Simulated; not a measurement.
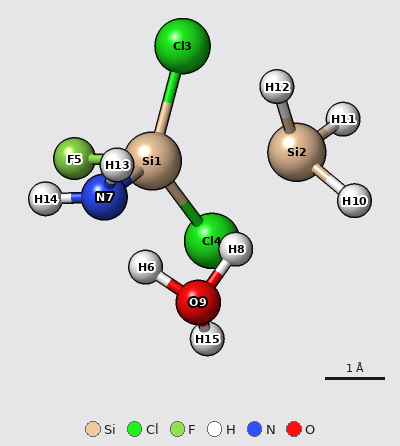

The structure as given in the input (ball-and-stick view, seen at a tilt; atoms are numbered from 1 in the order of the input). Bond lengths as drawn: Cl–Si 2.04 to 2.06 Å, F–Si 1.61 Å, H–N 1.02 Å, H–O 0.97 to 1.14 Å, H–Si 1.49 to 1.51 Å and N–Si 1.78 Å.

**Run report: Si₂NH₈Cl₂OF, single-point calculation**

The run: single-point calculation of Si₂NH₈Cl₂OF. Method and program: RKS PBE0-D4/def2-TZVPP.

The geometry is a transition state. The reaction was set up to form Si1–N7, H6–O9 and Si2–H8 and to break Si1–Si2, H6–N7 and H8–O9 (atoms counted from 1 in the order of the input); sticks are drawn by distance alone. The geometry comes from this level: PBE0-D4/def2-TZVP.

Log:
```
Functional definition: PBE0
  name "PBE0"
  cite "Adamo & Barone, J. Chem. Phys. 110, 6158 (1999) doi:10.1063/1.478522"
  cite "Perdew, Burke & Ernzerhof, Phys. Rev. Lett. 77, 3865 (1996) doi:10.1103/PhysRevLett.77.3865"
  parent pbe
  parameter a = 0.25
  parameter kappa = 0.804
  parameter beta = 0.06672455060314922
  exchange = (1 - a)*pbe_x(kappa = kappa, mu = beta*pi^2/3) + a*exact_x
  correlation = pbe_c(beta = beta)
2166 factors; their error is unknown
mean field evaluation 1: about -47162.5334 eV, gradient 7.1e1 eV
mean field evaluation 2: about -47155.2229 eV, gradient 9.5e1 eV
mean field evaluation 4: about -47170.7765 eV, gradient 4.1e0 eV
mean field evaluation 8: about -47170.8120 eV, gradient 8.2e-2 eV
mean field evaluation 16: about -47170.9218 eV, gradient 1.8e-4 eV
mean field -47170.92181830 eV, -1733.4994032232 hartree, gradient 3.2e-5 eV, S^2 0.000000; 0 other end points of the search recorded, 0 dependent functions left out
reference -47170.92185465 eV, -1733.4994045593 hartree; 47, 47 occupied and 326, 326 virtual orbitals, 2166 factors
Total energy: -47171.37161427 eV, -1733.5159329202 hartree
```

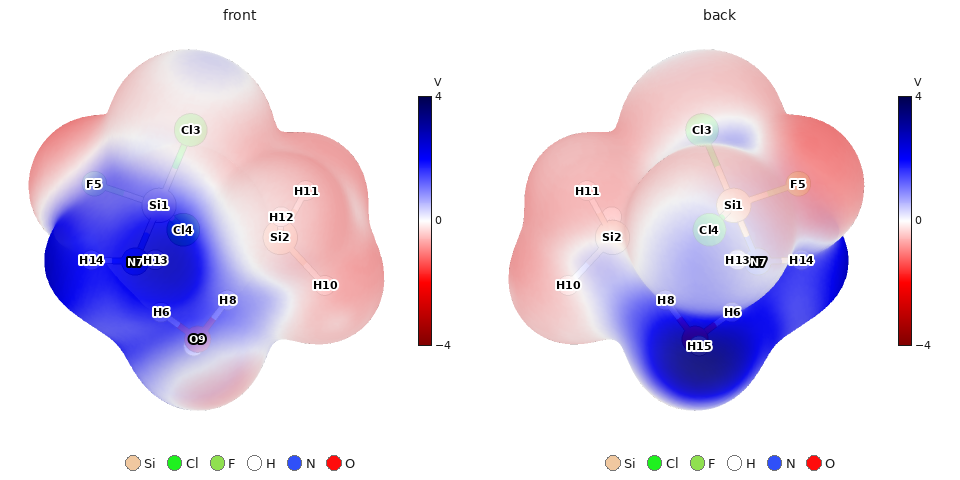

The electrostatic potential painted on the density surface at 0.002 e/bohr³, seen face on and from behind; the colour scale runs from red (negative) to blue (positive).

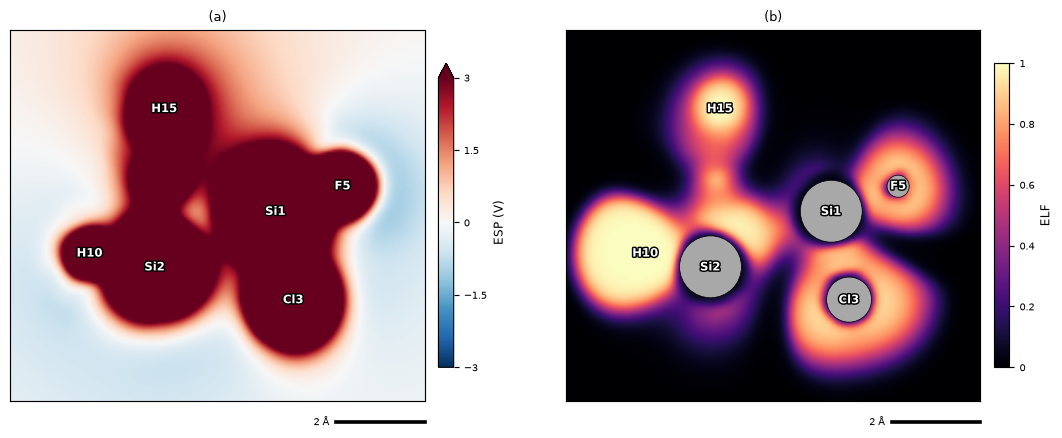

(a) molecular electrostatic potential; (b) ELF on the plane of atoms Cl3, Si1 and F5. Grey discs, where drawn, cover atomic cores. Atoms in the plane: Si, Cl, F and H. Si–F (1.61 Å): the ELF peaks at about 0.85 between the atoms. Si–Cl (2.04 Å): the ELF peaks at about 0.85 between the atoms (a shared but strongly polarised pair). Si–H (1.51 Å): the ELF climbs to about 1 towards the hydrogen, as it does in any bond to H.

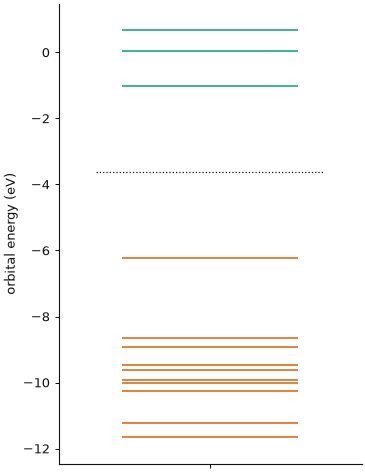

Orbital energies near the frontier; the dotted line parts filled from empty levels, and levels within 0.02 eV of each other stand side by side. Highest filled −6.24 eV, lowest empty −1.02 eV, 5.22 eV apart.

This output came from the following input.

The input:
```yaml
crystal:
  periodic: [false, false, false]
  atoms:
    - {symbol: Si, position_ang: [-1.130362, 0.873679, -0.297538]}
    - {symbol: Si, position_ang: [0.336710, -1.677414, -0.909379]}
    - {symbol: Cl, position_ang: [-1.537842, 0.558665, -2.270172]}
    - {symbol: Cl, position_ang: [-2.154600, -0.207037, 1.128515]}
    - {symbol: F, position_ang: [-1.932315, 2.259136, -0.089544]}
    - {symbol: H, position_ang: [0.845389, 0.701858, 1.253940]}
    - {symbol: N, position_ang: [0.452737, 1.540242, 0.172884]}
    - {symbol: H, position_ang: [0.678407, -0.802009, 0.815745]}
    - {symbol: O, position_ang: [1.073121, -0.268820, 1.739084]}
    - {symbol: H, position_ang: [1.146926, -2.788965, -0.292175]}
    - {symbol: H, position_ang: [-0.913839, -2.340095, -1.375987]}
    - {symbol: H, position_ang: [1.120468, -1.284195, -2.123446]}
    - {symbol: H, position_ang: [1.175129, 1.326314, -0.507469]}
    - {symbol: H, position_ang: [0.404664, 2.545933, 0.310792]}
    - {symbol: H, position_ang: [0.435207, -0.437391, 2.445048]}
basis:
  gaussian: {orbitals: def2-TZVPP}
hamiltonian: {xc: pbe0, dispersion: d4}
output: {orbitals: {seedname: orbitals}}
```

Launched with:
```bash
dft run in.yaml --threads 4 --pin off --events-out ev --progress --plain --max-ram 66560MiB --backend cuda --devices 0, --max-vram 37GiB
```

Summary:

```tsv
quantity	value
outcome	converged
total energy	−47171.3716 eV
mean-field energy	−47170.9219 eV
dispersion energy	−0.4498 eV
SCF solution under orbital rotations	stable
HOMO	−6.24 eV
LUMO	−1.02 eV
hardware	4 CPU threads and a GPU, shared host
wall time	4.2 s (CPU time 5.6 s)
peak memory	0.88 GiB
```

Hardware: one NVIDIA H100 GPU, with 4 threads of AMD EPYC 7R13. The machine and GPU were shared, and the program was a development build.
